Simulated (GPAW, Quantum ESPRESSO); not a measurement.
# Be K-edge XANES of Be (Im-3m), part 3 of 4

Aim: the Be K edge of Be (Im-3m) by two routes, a Lanczos recursion (XSpectra) and a sum over empty bands (GPAW), to see which features are robust.

Quantum ESPRESSO 7.5 and GPAW 26.7.0; core-hole supercells, plane-wave PAW LDA.

So far. Step 8 (Spectrum with XCH, Be atom 1 (Quantum ESPRESSO)): The total-energy difference is 115.11 eV. One term is added: -4.44 eV, since the hole is spin-paired here and a spin-polarised one costs that much less in the free atom (computed apart). The photon energy is then 110.67 eV. The tabulated edge of the element is 111.5 eV. The functional leaves an error in such absolute values: in the free atom LDA prices this hole 1.6 eV below PBE (computed apart), and PBE is itself good to a few eV.

This is not the structure that Be takes at ambient pressure and room temperature (hexagonal, No. 194); it is a model or a phase of other conditions.

## 11. Spectrum without a core hole, Be atom 1 (GPAW)

Level of this step: X-ray absorption from dipole matrix elements to empty bands, plane-wave PAW LDA (GPAW).

This cheap baseline ignores the attraction of the hole: it shows the absorber's empty states as they are in the ground state. The data set with a hole of occupation 0 only carries the core orbital.

xas.py

```python
import numpy as np
from ase import Atoms
from ase.parallel import parprint, paropen
from gpaw import GPAW, PW, FermiDirac, Mixer, MixerDif, setup_paths
from gpaw.test import gen
setup_paths.insert(0, '.')
gen('Be', name='nch1s', xcname='LDA', corehole=(1, 0, 0), write_xml=True)
from gpaw.mpi import world
world.barrier()

atoms = Atoms('Be',
    cell=[[-1.25312095, 1.25312095, 1.25312095],
     [1.25312095, -1.25312095, 1.25312095],
     [1.25312095, 1.25312095, -1.25312095]],
    scaled_positions=[[0, 0, 0]],
    pbc=True)
atoms.calc = calc = GPAW(legacy_gpaw=True, mode=PW(500), xc='LDA', setups={0: 'nch1s'},
    kpts={'size': (19, 19, 19), 'gamma': True}, occupations=FermiDirac(0.1),
    charge=0, mixer=Mixer(0.1, 5, 50), maxiter=150,
    convergence={'density': 0.0001}, txt='scf.txt')
energy = atoms.get_potential_energy() + calc.get_reference_energy()
ef = calc.get_fermi_level()
out = dict(energy=energy, fermi=ef, forces=atoms.get_forces().tolist())
parprint(f'all-electron energy {energy:.4f} eV, Fermi level {ef:.4f} eV')
ev = np.array([[calc.get_eigenvalues(k, s) for k in range(len(calc.get_ibz_k_points()))] for s in range(calc.get_number_of_spins())])
out['homo'], out['lumo'], out['counts'] = ev[ev < ef].max(), ev[ev > ef].min(), sorted(set((ev < ef).sum((0, 2)).tolist()))
out['filled'] = (ev[:, 0] < ef).sum(1).tolist()

from ase.units import Ha
from gpaw.xas import dipole_matrix_elements
nb = int(calc.get_number_of_electrons() / 2) + 8
top = nb
nscf = calc.fixed_density(kpts={'size': (17, 17, 17), 'gamma': True},
    convergence={'eigenstates': 1.0}, txt='nscf.txt')
nscf.diagonalize_full_hamiltonian(nbands=nb)
cell = atoms.cell.array
ops = [cell.T @ U.T @ np.linalg.inv(cell.T) for U in nscf.wfs.kd.symmetry.op_scc]
E = np.arange(-25, 34, 0.1)
fwhm = np.interp(E, [4, 25], [0.9, 3.5])
Y, X, zero, highest = 0, 0, 1e9, 1e9
for spin in range(nscf.get_number_of_spins()):
    wfs = nscf.wfs
    A = dipole_matrix_elements(wfs.setups[0])
    eps = np.zeros((wfs.kd.nibzkpts, nb))
    d = np.zeros((3, A.shape[1], wfs.kd.nibzkpts, nb), complex)
    for kpt in wfs.kpt_u:
        if kpt.s == spin and 0 in kpt.P_ani:
            eps[kpt.k] = kpt.eps_n * Ha
            d[:, :, kpt.k] = (kpt.weight * wfs.nspins / 2) ** 0.5 * np.inner(A, kpt.P_ani[0])
    world.sum(eps)
    world.sum(d)
    T = np.einsum('amkn,bmkn->abkn', d, d.conj()).real
    T = sum(np.einsum('ai,ijkn,bj->abkn', R, T, R) for R in ops) / len(ops)
    empty = eps > ef
    zero, highest = min(zero, eps[empty].min()), min(highest, eps[:, top - 1].min())
    lines = [(eps, T, empty)] if spin == 0 else lines + [(eps, T, empty)]
for eps, T, empty in lines:
    f = np.einsum('aakn->akn', T).reshape(3, -1)
    x = eps.ravel() - zero
    w = np.interp(x, E, fwhm) / 2.35482
    g = np.exp(-0.5 * ((E[:, None] - x) / w) ** 2) / (w * (2 * np.pi) ** 0.5)
    Y = Y + (f * empty.ravel()) @ g.T
    X = X + (f * ~empty.ravel()) @ g.T
out.update(E=E.round(2).tolist(), xas=Y.tolist(), xes=X.tolist(), zero=zero, valid=highest - zero, nk=len(eps), nb=nb)
for i in range(0, len(E), 10):
    parprint(f'{E[i]:7.2f}', *(f'{v:10.3e}' for v in Y[:, i]))
import json
with paropen('out.json', 'w') as f:
    json.dump(out, f)
```

Launch:

```sh
$ OMP_NUM_THREADS=1 mpirun -n 4 gpaw python xas.py
```

Numbers of over 12 decimals in the logs are rounded to 6 here.

The log of the run:

```text
Input parameters:
  convergence: {density: 0.0001}
  kpts: {gamma: True,
         size: (19, 19, 19)}
  maxiter: 150
  mixer: {backend: pulay,
          beta: 0.1,
          method: separate,
          nmaxold: 5,
          weight: 50}
  mode: {ecut: 500.0,
         name: pw}
  occupations: {fixmagmom: False,
                name: fermi-dirac,
                width: 0.1}
  setups: {0: nch1s}

Initialize ...

[...]
*p    :     0.922865
*d    :     0.000000
--------------------------------

Diagonalizing with gridspacing h=0.050

state   all-electron     PAW
-------------------------------
2s:      -0.205785    -0.205855
2p:      -0.077135    -0.077225
*d:                    0.040062
*f:                    0.071942
-------------------------------
all-electron energy -397.3095 eV, Fermi level 8.2510 eV
[...]
32.00  6.588e-04  6.588e-04  6.588e-04
  33.00  6.091e-04  6.091e-04  6.091e-04
[key lines of the parts left out:]
Converged after 7 iterations.
Dipole moment: (-0.000000, 0.000000, 0.000000) |e|*Ang
Free energy:     -4.123431
Fermi level: 8.25101
```

The Be K spectrum, Be atom 1, no core hole (energy from the lowest empty level; intensity scaled to a mean of 1 over the first 20 eV):

```csv
E (eV),intensity
-2.0,0.00
-0.5,0.07
1.0,0.61
2.5,0.58
4.0,0.63
5.5,0.79
7.0,0.86
8.5,0.90
10.0,1.09
11.5,1.36
13.0,1.31
14.5,1.56
16.0,1.77
17.5,1.11
19.0,0.48
20.5,0.27
22.0,0.28
23.5,0.37
25.0,0.54
26.5,0.65
28.0,0.62
29.5,0.57
```

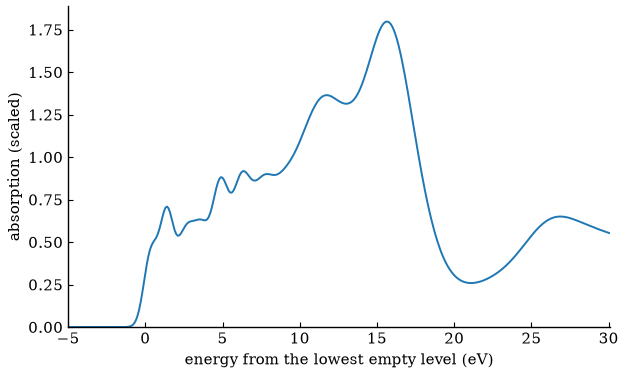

The Be K edge, Be atom 1, no core hole: main maxima at 6.4, 11.7 and 15.6 eV.

Main maxima below 24 eV (height): 1.4 eV (0.71), 4.9 eV (0.88), 6.4 eV (0.92), 11.7 eV (1.36) and 15.6 eV (1.80). 

The same matrix elements for filled bands give the Be K emission of Be atom 1 (ground-state approximation; energy from the lowest empty level, largest value 1):

```csv
E (eV),emission
-24.0,0.00
-22.5,0.00
-21.0,0.00
-19.5,0.00
-18.0,0.00
-16.5,0.00
-15.0,0.00
-13.5,0.00
-12.0,0.01
-10.5,0.09
-9.0,0.23
-7.5,0.40
-6.0,0.70
-4.5,0.98
-3.0,0.72
-1.5,0.39
0.0,0.18
1.5,0.00
3.0,0.00
```

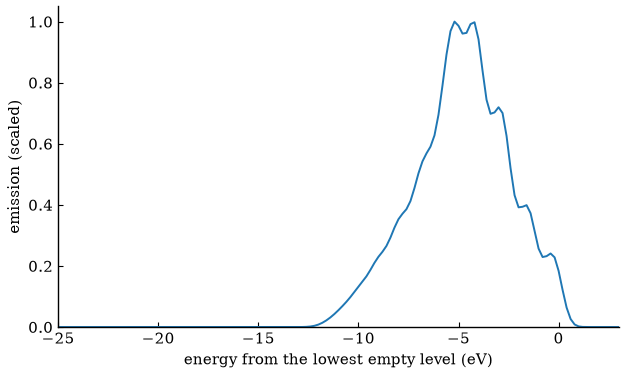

X-ray emission from the filled bands.

Emission maxima: -5.2 eV (1.00).

## 12. Reference energy of the supercell (GPAW)

Total energies of two programs can't be mixed, so the cell and mesh of GPAW's hole run get a reference energy of their own.

scf.py

```python
import numpy as np
from ase import Atoms
from ase.parallel import parprint, paropen
from gpaw import GPAW, PW, FermiDirac, Mixer, MixerDif, setup_paths
from gpaw.test import gen
setup_paths.insert(0, '.')
gen('Be', name='nch1s', xcname='LDA', corehole=(1, 0, 0), write_xml=True)
from gpaw.mpi import world
world.barrier()

atoms = Atoms('Be15',
    cell=[[3.75936285, -1.25312095, -3.75936285],
     [3.75936285, -3.75936285, 1.25312095],
     [-3.75936285, -1.25312095, -3.75936285]],
    scaled_positions=[[0, 0, 0],
     [0.26666667, 0.2, 0.13333333],
     [0.53333333, 0.4, 0.26666667],
     [0.13333333, 0.6, 0.06666667],
     [0.8, 0.6, 0.4],
     [0.66666667, 0, 0.33333333],
     [0.06666667, 0.8, 0.53333333],
     [0.4, 0.8, 0.2],
     [0.93333333, 0.2, 0.46666667],
     [0.2, 0.4, 0.6],
     [0.46666667, 0.6, 0.73333333],
     [0.33333333, 0, 0.66666667],
     [0.73333333, 0.8, 0.86666667],
     [0.6, 0.2, 0.8],
     [0.86666667, 0.4, 0.93333333]],
    pbc=True)
atoms.calc = calc = GPAW(legacy_gpaw=True, mode=PW(500), xc='LDA', setups={0: 'nch1s'},
    kpts={'size': (6, 6, 6), 'gamma': True}, occupations=FermiDirac(0.1),
    charge=0, mixer=Mixer(0.1, 5, 50), maxiter=150,
    convergence={'density': 0.0001}, txt='scf.txt')
energy = atoms.get_potential_energy() + calc.get_reference_energy()
ef = calc.get_fermi_level()
out = dict(energy=energy, fermi=ef, forces=atoms.get_forces().tolist())
parprint(f'all-electron energy {energy:.4f} eV, Fermi level {ef:.4f} eV')
ev = np.array([[calc.get_eigenvalues(k, s) for k in range(len(calc.get_ibz_k_points()))] for s in range(calc.get_number_of_spins())])
out['homo'], out['lumo'], out['counts'] = ev[ev < ef].max(), ev[ev > ef].min(), sorted(set((ev < ef).sum((0, 2)).tolist()))
out['filled'] = (ev[:, 0] < ef).sum(1).tolist()
import json
with paropen('out.json', 'w') as f:
    json.dump(out, f)
```

Launch:

```sh
$ OMP_NUM_THREADS=1 mpirun -n 4 gpaw python scf.py
```

The log of the run:

```text
Input parameters:
  convergence: {density: 0.0001}
  kpts: {gamma: True,
         size: (6, 6, 6)}
  maxiter: 150
  mixer: {backend: pulay,
          beta: 0.1,
          method: separate,
          nmaxold: 5,
          weight: 50}
  mode: {ecut: 500.0,
         name: pw}
  occupations: {fixmagmom: False,
                name: fermi-dirac,
                width: 0.1}
  setups: {0: nch1s}

Initialize ...

[...]
--------------------------------
2s(2) :    -0.205785     0.998227
*s    :     0.794215
2p(0) :    -0.077135     0.989984
*p    :     0.922865
*d    :     0.000000
--------------------------------

Diagonalizing with gridspacing h=0.050

state   all-electron     PAW
-------------------------------
2s:      -0.205785    -0.205855
2p:      -0.077135    -0.077225
*d:                    0.040062
*f:                    0.071942
-------------------------------
all-electron energy -5959.1741 eV, Fermi level 8.2720 eV
[key lines of the parts left out:]
Converged after 8 iterations.
Dipole moment: (0.000000, -0.000000, -0.000000) |e|*Ang
Free energy:    -61.387499
Fermi level: 8.27195
```

Reference energy: -5959.174 eV with the cores included.

## 13. Spectrum with XCH, Be atom 1 (GPAW)

The holes are 5.5 Å apart. The excited electron is kept in the cell, where it fills the lowest empty states and screens the hole. After the field has converged, empty bands are computed with the density fixed and the dipole matrix elements are summed.

xas.py: that of step 11 with these lines changed.

```diff
@@ -6,3 +6,3 @@
 setup_paths.insert(0, '.')
-gen('Be', name='nch1s', xcname='LDA', corehole=(1, 0, 0), write_xml=True)
+gen('Be', name='fch1s', xcname='LDA', corehole=(1, 0, 1), write_xml=True)
 from gpaw.mpi import world
@@ -10,11 +10,25 @@
 
-atoms = Atoms('Be',
-    cell=[[-1.25312095, 1.25312095, 1.25312095],
-     [1.25312095, -1.25312095, 1.25312095],
-     [1.25312095, 1.25312095, -1.25312095]],
-    scaled_positions=[[0, 0, 0]],
+atoms = Atoms('Be15',
+    cell=[[3.75936285, -1.25312095, -3.75936285],
+     [3.75936285, -3.75936285, 1.25312095],
+     [-3.75936285, -1.25312095, -3.75936285]],
+    scaled_positions=[[0, 0, 0],
+     [0.26666667, 0.2, 0.13333333],
+     [0.53333333, 0.4, 0.26666667],
+     [0.13333333, 0.6, 0.06666667],
+     [0.8, 0.6, 0.4],
+     [0.66666667, 0, 0.33333333],
+     [0.06666667, 0.8, 0.53333333],
+     [0.4, 0.8, 0.2],
+     [0.93333333, 0.2, 0.46666667],
+     [0.2, 0.4, 0.6],
+     [0.46666667, 0.6, 0.73333333],
+     [0.33333333, 0, 0.66666667],
+     [0.73333333, 0.8, 0.86666667],
+     [0.6, 0.2, 0.8],
+     [0.86666667, 0.4, 0.93333333]],
     pbc=True)
-atoms.calc = calc = GPAW(legacy_gpaw=True, mode=PW(500), xc='LDA', setups={0: 'nch1s'},
-    kpts={'size': (19, 19, 19), 'gamma': True}, occupations=FermiDirac(0.1),
-    charge=0, mixer=Mixer(0.1, 5, 50), maxiter=150,
+atoms.calc = calc = GPAW(legacy_gpaw=True, mode=PW(500), xc='LDA', setups={0: 'fch1s'},
+    kpts={'size': (6, 6, 6), 'gamma': True}, occupations=FermiDirac(0.1),
+    charge=-1, mixer=Mixer(0.1, 5, 50), maxiter=150,
     convergence={'density': 0.0001}, txt='scf.txt')
@@ -30,10 +44,9 @@
 from gpaw.xas import dipole_matrix_elements
-nb = int(calc.get_number_of_electrons() / 2) + 8
-top = nb
-nscf = calc.fixed_density(kpts={'size': (17, 17, 17), 'gamma': True},
-    convergence={'eigenstates': 1.0}, txt='nscf.txt')
-nscf.diagonalize_full_hamiltonian(nbands=nb)
+nb = int(calc.get_number_of_electrons() / 2) + 73
+top, nb = nb, nb + 8 + nb // 12
+nscf = calc.fixed_density(kpts={'size': (8, 8, 8), 'gamma': True}, nbands=nb,
+    convergence={'bands': top, 'eigenstates': 1e-5}, maxiter=60, txt='nscf.txt')
 cell = atoms.cell.array
 ops = [cell.T @ U.T @ np.linalg.inv(cell.T) for U in nscf.wfs.kd.symmetry.op_scc]
-E = np.arange(-25, 34, 0.1)
+E = np.arange(-6, 34, 0.1)
 fwhm = np.interp(E, [4, 25], [0.9, 3.5])
```

Launch:

```sh
$ OMP_NUM_THREADS=1 mpirun -n 4 gpaw python xas.py
```

The log of the run:

```text
Input parameters:
  charge: -1
  convergence: {density: 0.0001}
  kpts: {gamma: True,
         size: (6, 6, 6)}
  maxiter: 150
  mixer: {backend: pulay,
          beta: 0.1,
          method: separate,
          nmaxold: 5,
          weight: 50}
  mode: {ecut: 500.0,
         name: pw}
  occupations: {fixmagmom: False,
                name: fermi-dirac,
                width: 0.1}
  setups: {0: fch1s}

Initialize ...

[... PAW data sets ...]

Reference energy: -5771.095916  # eV

Spin-paired calculation

[... convergence settings ...]
Symmetries present (total): 8
  [... symmetry matrices ...]

216 k-points: 6 x 6 x 6 Monkhorst-Pack grid + [1/12,1/12,1/12]
36 k-points in the irreducible part of the Brillouin zone
       k-points in crystal coordinates                weights
   0:     0.00000000    0.00000000    0.00000000          1/216
   1:     0.16666667    0.00000000    0.16666667          4/216
   2:     0.16666667    0.16666667   -0.16666667          2/216
   3:     0.16666667    0.16666667    0.00000000          8/216
   4:     0.16666667    0.16666667    0.16666667          4/216
   5:     0.33333333   -0.16666667   -0.33333333          4/216
   6:     0.33333333   -0.16666667   -0.16666667          8/216
   7:     0.33333333   -0.16666667    0.33333333          4/216
   8:     0.33333333    0.00000000   -0.33333333          8/216
   9:     0.33333333    0.00000000    0.16666667          8/216
          ...
  35:     0.50000000    0.50000000    0.50000000          1/216

Wave functions: Plane wave expansion
  Cutoff energy: 500.000 eV
  Number of coefficients (min, max): 2972, 3018
  Pulay-stress correction: 0.000000 eV/Ang^3 (de/decut=0.000000)
  Using FFTW library
  Wavefunction extrapolation:
    Improved wavefunction reuse through dual PAW basis

Occupation numbers: Fermi-Dirac:
  width: 0.1000  # eV

Eigensolver
   Davidson(niter=2)

Densities:
  Coarse grid: 30*30*30 grid
  Fine grid: 60*60*60 grid
  Total Charge: 0.000000

Density mixing:
  Method: separate
  Backend: pulay
  Linear mixing parameter: 0.1
  old densities: 5
  Width of damping distribution: 1.1
  Damping of long wavelength oscillations: 50

[... Hamiltonian set-up ...]
Number of atoms: 15
Number of atomic orbitals: 60
Number of bands in calculation: 23
Number of valence electrons: 31
Bands to converge: occupied

... initialized

Initializing position-dependent things.

Density initialized from atomic densities
Creating initial wave functions:
  23 bands from LCAO basis set

              Be

                BeBe

              Be    Be
          BeBe  BeBe

              Be    Be
            Be    Be

              BeBe

Atomic positions and initial magnetic moments

Positions:
   0 Be     0.000000    0.000000    0.000000    ( 0.0000,  0.0000,  0.0000)
   1 Be     1.253121   -1.253121   -1.253121    ( 0.0000,  0.0000,  0.0000)
   2 Be     2.506242   -2.506242   -2.506242    ( 0.0000,  0.0000,  0.0000)
   3 Be     2.506242   -2.506242   -0.000000    ( 0.0000,  0.0000,  0.0000)
   4 Be     3.759363   -3.759363   -3.759363    ( 0.0000,  0.0000,  0.0000)
   5 Be     1.253121   -1.253121   -3.759363    ( 0.0000,  0.0000,  0.0000)
   6 Be     1.253121   -3.759363   -1.253121    ( 0.0000,  0.0000,  0.0000)
[...]
12 Be     2.506242   -5.012484   -5.012484    ( 0.0000,  0.0000,  0.0000)
  13 Be     0.000000   -2.506242   -5.012484    ( 0.0000,  0.0000,  0.0000)
  14 Be     1.253121   -3.759363   -6.265605    ( 0.0000,  0.0000,  0.0000)

Unit cell:
           periodic     x           y           z      points  spacing
  1. axis:    yes    3.759363   -1.253121   -3.759363    30     0.1498
  2. axis:    yes    3.759363   -3.759363    1.253121    30     0.1321
  3. axis:    yes   -3.759363   -1.253121   -3.759363    30     0.1498

  Lengths:   5.462228   5.462228   5.462228
  Angles:  118.273714  86.983039  61.726286

Effective grid spacing dv^(1/3) = 0.1635

iter:   1   -75.620140
iter:   2   -73.837376   -1.33  -0.93
iter:   3   -72.728368   -1.09  -1.10
iter:   4   -72.847748   -2.50  -1.66
iter:   5   -72.910087   -3.14  -1.89
iter:   6   -72.913755   -3.14  -2.53
iter:   7   -72.908341c  -3.50  -2.35
iter:   8   -72.908349c  -4.41  -3.06
iter:   9   -72.908313c  -5.29  -3.30
iter:  10   -72.908292c  -5.97  -3.37
iter:  11   -72.908300c  -6.10  -3.81
iter:  12   -72.908304c  -7.15  -4.05c
iter:  13   -72.908295c  -6.85  -3.94
iter:  14   -72.908293c  -7.30  -4.20c
iter:  15   -72.908293c  -7.95c -4.34c

Converged after 15 iterations.

Dipole moment: (0.000000, -0.000000, -0.000000) |e|*Ang

Energy contributions relative to reference atoms: (reference = -5771.095916)

Kinetic:        +55.672714
Potential:      -29.325315
External:        +0.000000
XC:             -98.321588
Entropy (-ST):   -0.136784
Local:           -0.865712
SIC:             +0.000000
--------------------------
Free energy:    -72.976685
Extrapolated:   -72.908293

Showing only first 2 kpts
 Kpt  Band  Eigenvalues  Occupancy
  0    13      3.84755    2.00000
  0    14      4.00986    2.00000
  0    15     11.20308    0.00000
  0    16     11.20308    0.00000

  1    13      4.14826    2.00000
  1    14      5.04814    2.00000
  1    15      9.55603    0.00001
[...]
Fermi level: 8.36306

No gap
No difference between direct/indirect transitions

Forces in eV/Ang:
  0 Be    0.00000   -0.00000    0.00000
  1 Be   -0.27447    0.35706    0.10130
  2 Be    0.27447    0.10130   -0.35706
  3 Be    0.27447   -0.10130    0.35706
  4 Be   -0.00000   -0.22878   -0.01119
  5 Be   -0.21753   -0.00000   -0.00000
  6 Be   -0.27447   -0.35706   -0.10130
[...]
12 Be    0.27447   -0.35706   -0.10130
 13 Be    0.00000   -0.01119    0.22878
 14 Be   -0.27447    0.10130   -0.35706
Scalar-relativistic atomic LDA calculation for Be (Beryllium, Z=4)
Core hole in 1s state (1s occupation: 1.0)
300 radial gridpoints.
|------------------------------------------------|
|------------------------------------------------|
[... the atom generator's iteration count ...]

Energy contributions:
-------------------------
Kinetic:       +9.701966
XC:            -1.472815
Potential:    -18.021290
-------------------------
Total:         -9.792139

state      eigenvalue         ekin         rmax
-----------------------------------------------
1s^1.0 :    -5.492520     7.494738        0.256
2s^2.0 :    -0.657310     1.103614        1.598
2p^0.0 :    -0.520184     1.009887        1.393
-----------------------------------------------
(units: Bohr and Hartree)

Generating PAW setup
Kinetic energy of the core from tauc = 7.496378
Cutoffs:
rc(s)=1.500
rc(p)=1.500
rc(d)=1.500
rc(vbar)=1.350
rc(comp)=1.500
rc(nct)=1.500

Kinetic energy of the core states: 7.494738
Charge: 1.0
Core electrons: 1.0
Valence electrons: 2.0
Pseudo-core charge: 0.042972
Shape function alpha=4.444
Pseudo-electron charge 2.094167
state    eigenvalue         norm
--------------------------------
2s(2) :    -0.657310     1.025597
*s    :     0.342690
2p(0) :    -0.520184     0.946535
*p    :     0.479816
*d    :     0.000000
--------------------------------

Diagonalizing with gridspacing h=0.050

state   all-electron     PAW
-------------------------------
2s:      -0.657310    -0.657497
2p:      -0.520184    -0.520683
*d:                   -0.085123
*f:                   -0.016603
-------------------------------
all-electron energy -5844.0042 eV, Fermi level 8.3631 eV
[...]
31.00  5.060e-04  5.007e-04  5.007e-04
  32.00  4.862e-04  4.700e-04  4.700e-04
  33.00  4.671e-04  4.441e-04  4.441e-04
```

(Continued in part 4 of 4.)

[Banner, clock and machine lines of the logs are left out without a mark of their own.]

[Logs are printed without paths, hosts, clocks, repeated set-up lines and the standing remarks that a program may print on its own settings, such as how far it seeks lower states.]

[Hosts, paths, dates, database ids (printed as entryN), source tags and the programs' standing remarks are cut or masked in the printed files.]

[Lists of maxima count a maximum above −3 eV only where it reaches 4 % of the highest in the window and stands out from its surroundings by 2 % of it (1.5 % where it reaches 55 %); shoulders and weaker maxima are passed over, and of the rest the first, up to two pre-edge ones and the few strongest are named.]
